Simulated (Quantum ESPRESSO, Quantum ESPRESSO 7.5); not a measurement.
## Work function and surface energy of V(100) against thickness

Wanted: a thickness series of V(100), driven from Python.

Main program and level: Quantum ESPRESSO 7.5; plane-wave DFT, PBE, GBRV ultrasoft pseudopotentials.

Experimental background.

For V (polycrystalline sample, no single face), “Anisotropic work function of elemental crystals” (2019, arxiv:1902.07811) quotes earlier work: work function, loosely compared (polycrystalline sample, no single face) 4.3 eV.

This is a report of a sequence of runs, with most program output left out.

### 1. Starting point

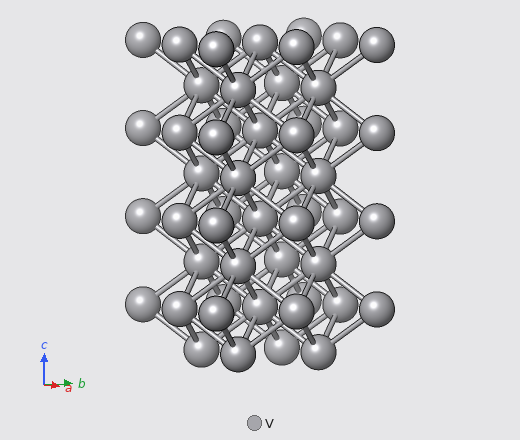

The cell as given, from the side, with the c axis up (vanadium grey). 2×2×1 cells are drawn. Some periodic images of atoms are drawn too.

The cell holds 8 atoms: 8 V. Cell: a = 3.020 Å, b = 3.020 Å, c = 25.570 Å, α = 90.0°, β = 90.0°, γ = 90.0°. It derives from V. Vacuum lies along c.

Coordinates:

```
CELL_PARAMETERS angstrom
3.02000 0.00000 0.00000
0.00000 3.02000 0.00000
0.00000 0.00000 25.57000
ATOMIC_POSITIONS crystal
V 0.50000 0.50000 0.29331
V 0.00000 0.00000 0.35237
V 0.50000 0.50000 0.41142
V 0.00000 0.00000 0.47047
V 0.50000 0.50000 0.52953
V 0.00000 0.00000 0.58858
V 0.50000 0.50000 0.64763
V 0.00000 0.00000 0.70669
```

### 2. The script

ASE writes the inputs, starts pw.x and reads the results. Under ESM bc1 the zero of energy of a symmetric slab is the vacuum, so the work function is minus the Fermi level.

run.py

```python
import json
import numpy as np
from ase.build import bcc100
from ase.calculators.espresso import Espresso, EspressoProfile

profile = EspressoProfile(command='mpirun -n 4 pw.x -nk 4', pseudo_dir='../pseudo')
pseudopotentials = {'V': 'v_pbe_v1.4.uspp.F.UPF'}
system = {'ecutwfc': 40, 'ecutrho': 200, 'occupations': 'smearing', 'smearing': 'mv', 'degauss': 0.02}


def calculator(name, kpts, **extra):
    data = dict(control=dict(tprnfor=True, verbosity='high', disk_io='none'),
                system=system | extra,
                electrons=dict(conv_thr=1e-07, mixing_beta=0.4, mixing_mode='local-TF',
                               electron_maxstep=100))
    return Espresso(profile=profile, directory=name, pseudopotentials=pseudopotentials, kpts=kpts, input_data=data)


def centre(atoms):
    z = atoms.positions[:, 2]
    atoms.positions[:, 2] -= (z.max() + z.min()) / 2  # ESM wants the slab about z = 0
    return atoms


rows = []
for n in [3, 4, 5, 6, 7, 8]:
    slab = centre(bcc100('V', size=(1, 1, n), a=3.02, vacuum=7.5, periodic=True))
    slab.set_initial_magnetic_moments([0.0] * n)
    slab.calc = calculator(f'n{n}', (10, 10, 1), assume_isolated='esm', esm_bc='bc1')
    energy = slab.get_potential_energy()
    work = -slab.calc.get_fermi_level()
    force = slab.get_forces()[-1, 2]
    rows.append([n, energy, work, force])
    print(f'{n} layers: E = {energy:.5f} eV, work function {work:.3f} eV, force on the top atom {force:+.3f} eV/A')

n, energy = np.array(rows)[:, :2].T
slope, offset = np.polyfit(n[1:], energy[1:], 1)
area = np.linalg.norm(np.cross(*slab.cell[:2]))
gamma = offset / (2 * area) * 16.0218
print(f'bulk energy from the slope {slope:.5f} eV an atom; unrelaxed surface energy {gamma:.3f} J/m^2')
json.dump(dict(rows=rows, slope=slope, gamma=gamma), open('result.json', 'w'))
```

The run is started by

```sh
$ OMP_NUM_THREADS=1 python run.py
```

It took 16 min on 4 MPI ranks of Arm Neoverse V2, shared host; peak memory 0.87 GiB; 63 min of CPU time.

This step gave:

| Property | Result |
| --- | --- |
| surface energy | 2.775 J/m² |
| work function of the thickest slab | 3.842 eV |

The work function by layers:

```csv
layers,work function (eV)
3.00,3.80
4.00,3.85
5.00,3.84
6.00,3.83
7.00,3.85
8.00,3.84
```

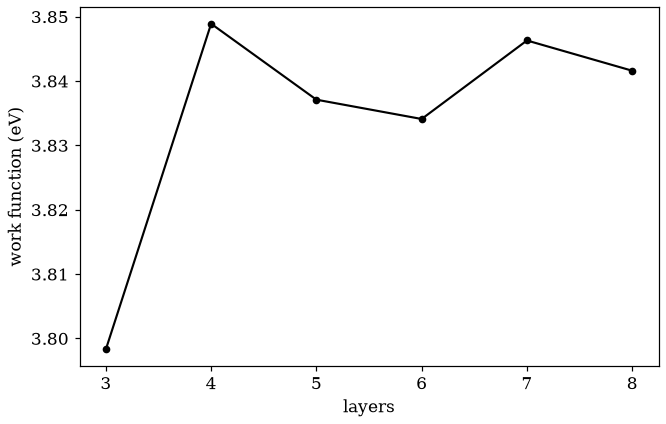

Work function, plotted against layers.

Table of force on the top atom along the normal by layers:

```csv
layers,force on the top atom along the normal (eV/Å)
3.00,-1.42
4.00,-0.906
5.00,-1.25
6.00,-1.24
7.00,-1.18
8.00,-1.20
```

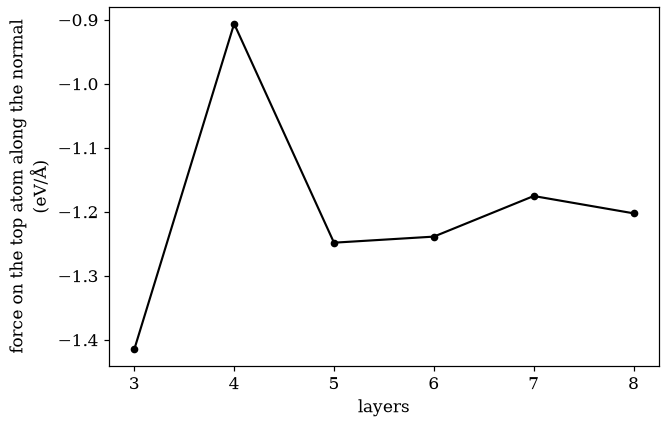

Force on the top atom along the normal, plotted against layers.

Energy less the bulk line's slope against layers:

```csv
layers,energy less the bulk line's slope (meV)
3.00,3187
4.00,3195
5.00,3127
6.00,3133
7.00,3161
8.00,3178
```

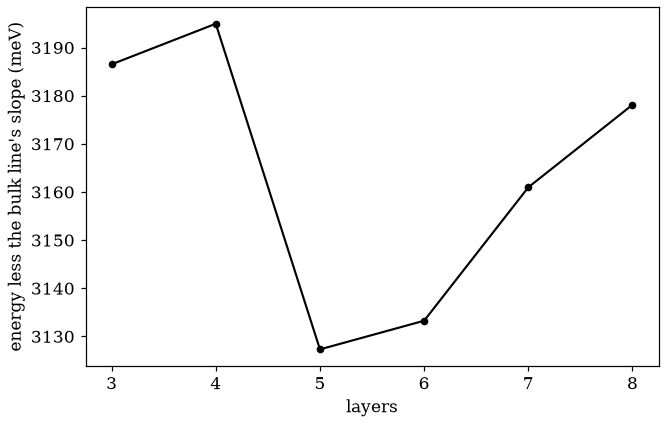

Energy less the bulk line's slope against layers.

### 3. Running the series: PBEsol, GBRV ultrasoft

Level of this step: plane-wave DFT, PBEsol, GBRV ultrasoft pseudopotentials (Quantum ESPRESSO 7.5).

run.py is the input of step 2 with these lines changed:

```diff
@@ -6,3 +6,3 @@
 profile = EspressoProfile(command='mpirun -n 4 pw.x -nk 4', pseudo_dir='../pseudo')
-pseudopotentials = {'V': 'v_pbe_v1.4.uspp.F.UPF'}
+pseudopotentials = {'V': 'v_pbesol_v1.4.uspp.F.UPF'}
 system = {'ecutwfc': 40, 'ecutrho': 200, 'occupations': 'smearing', 'smearing': 'mv', 'degauss': 0.02}
```

The run is started by

```sh
$ OMP_NUM_THREADS=1 python run.py
```

Wall time 16 min (4 MPI ranks); peak memory 0.88 GiB.

Read from the output:

| Item | Value |
| --- | --- |
| surface energy | 3.132 J/m² |
| work function of the thickest slab | 3.918 eV |

Table of work function by layers:

```csv
layers,work function (eV)
3.00,3.87
4.00,3.93
5.00,3.91
6.00,3.90
7.00,3.92
8.00,3.92
```

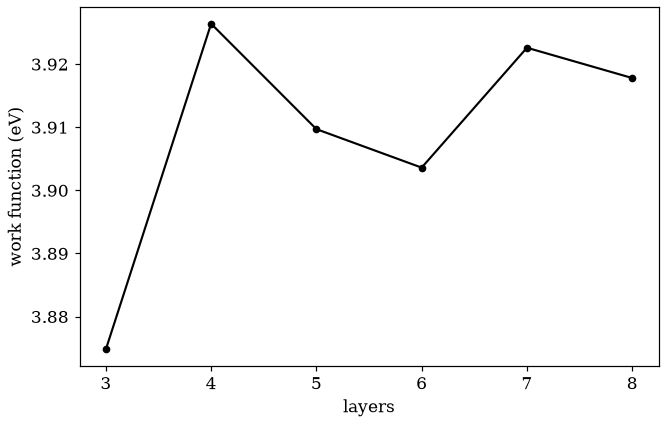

Work function against layers.

Table of force on the top atom along the normal by layers:

```csv
layers,force on the top atom along the normal (eV/Å)
3.00,-1.76
4.00,-1.25
5.00,-1.60
6.00,-1.60
7.00,-1.52
8.00,-1.55
```

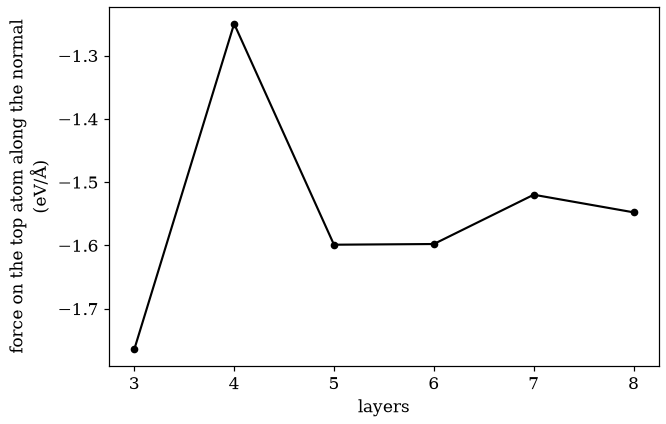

Force on the top atom along the normal against layers.

Energy less the bulk line's slope against layers:

```csv
layers,energy less the bulk line's slope (meV)
3.00,3590
4.00,3602
5.00,3534
6.00,3539
7.00,3568
8.00,3585
```

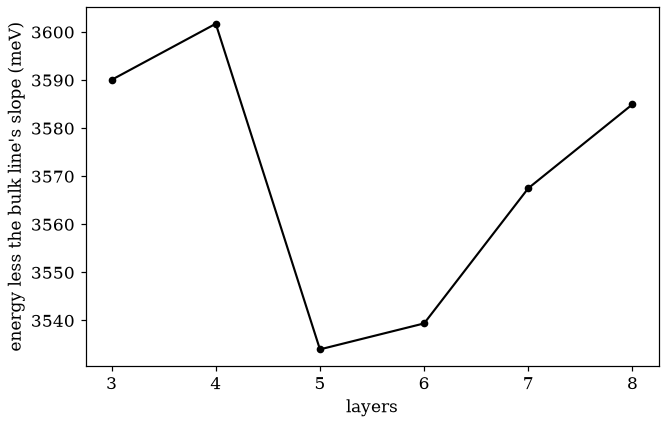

Energy less the bulk line's slope against layers.

### 4. The script, with pools = 64

Another try, with an input changed as a hurried user might.

Level of this step: plane-wave DFT, PBE, GBRV ultrasoft pseudopotentials (Quantum ESPRESSO 7.5).

run.py is the input of step 2 with these lines changed:

```diff
@@ -5,3 +5,3 @@
 
-profile = EspressoProfile(command='mpirun -n 4 pw.x -nk 4', pseudo_dir='../pseudo')
+profile = EspressoProfile(command='mpirun -n 4 pw.x -nk 64', pseudo_dir='../pseudo')
 pseudopotentials = {'V': 'v_pbe_v1.4.uspp.F.UPF'}
@@ -14,3 +14,3 @@
                 electrons=dict(conv_thr=1e-07, mixing_beta=0.4, mixing_mode='local-TF',
-                               electron_maxstep=100))
+                               electron_maxstep=60))
     return Espresso(profile=profile, directory=name, pseudopotentials=pseudopotentials, kpts=kpts, input_data=data)
@@ -25,3 +25,3 @@
 rows = []
-for n in [3, 4, 5, 6, 7, 8]:
+for n in [3, 4, 5]:
     slab = centre(bcc100('V', size=(1, 1, n), a=3.02, vacuum=7.5, periodic=True))
```

The run is started by

```sh
$ OMP_NUM_THREADS=1 python run.py
```

It took 2 s on 4 MPI ranks; peak memory 0.33 GiB.

The program refused the input before any cycle.

The fault put into the input: more pools than k-points or ranks (pools = 64).

The number of pools must divide the number of ranks; pools beyond the number of k-points stand idle.

### 5. A check by hand

γ = (E_N − N e_bulk)/(2A). The excess of the thickest slab is 3.178 eV and A = 9.120 Å²: 3.178/(2 × 9.120) × 16.02 = 2.79 J/m² (1 eV/Å² = 16.02 J/m²); the fit's intercept gives 2.77.

### 6. Results

| Property | Result |
| --- | --- |
| work function of the thickest slab, PBE, GBRV ultrasoft | 3.84 eV |
| unrelaxed surface energy, PBE, GBRV ultrasoft | 2.77 J/m² |
| work function of the thickest slab, PBEsol, GBRV ultrasoft | 3.92 eV |
| unrelaxed surface energy, PBEsol, GBRV ultrasoft | 3.13 J/m² |

**Reading.** The thickest slab gives a work function of 3.84 eV and the series an unrelaxed surface energy of 2.77 J/m² (PBE, GBRV ultrasoft). The work function swings by 0.05 eV over 3 to 8 layers and by 0.00 eV over the last step; confined states crossing the Fermi level and the finite mesh both contribute. From 3 layers on it stays within 0.1 eV. The force on the top atom of the thickest slab points inwards (1.20 eV/Å). The slabs are cut from the bulk at the tabulated lattice constant and not relaxed; the surface energy comes from a straight line through the energies of all but the thinnest slab.

Computed beside measured:

```
                                                                     quantity  measured        PBE, GBRV     PBEsol, GBRV
work function, loosely compared (polycrystalline sample, no single face) (eV)       4.3  3.84 (-0.46 eV)  3.92 (-0.38 eV)
```

Measured values from arxiv:1902.07811 (2019).

How well it matches: The magnetic state of these runs (no moments) need not be that of the sample, so the match is not graded. A polycrystal averages over faces, so this is a loose comparison.

[Logs are printed without paths, hosts, clocks, repeated set-up lines and the standing remarks that a program may print on its own settings, such as how far it seeks lower states.]

[Hosts, paths, dates, database ids (printed as entryN), source tags and the programs' standing remarks are cut or masked in the printed files.]

[Maps of the electrostatic potential energy from the unnamed code leave out the sawtooth potential of an applied field or a dipole correction, so their vacuum need not be flat; planar profiles and work functions include it.]
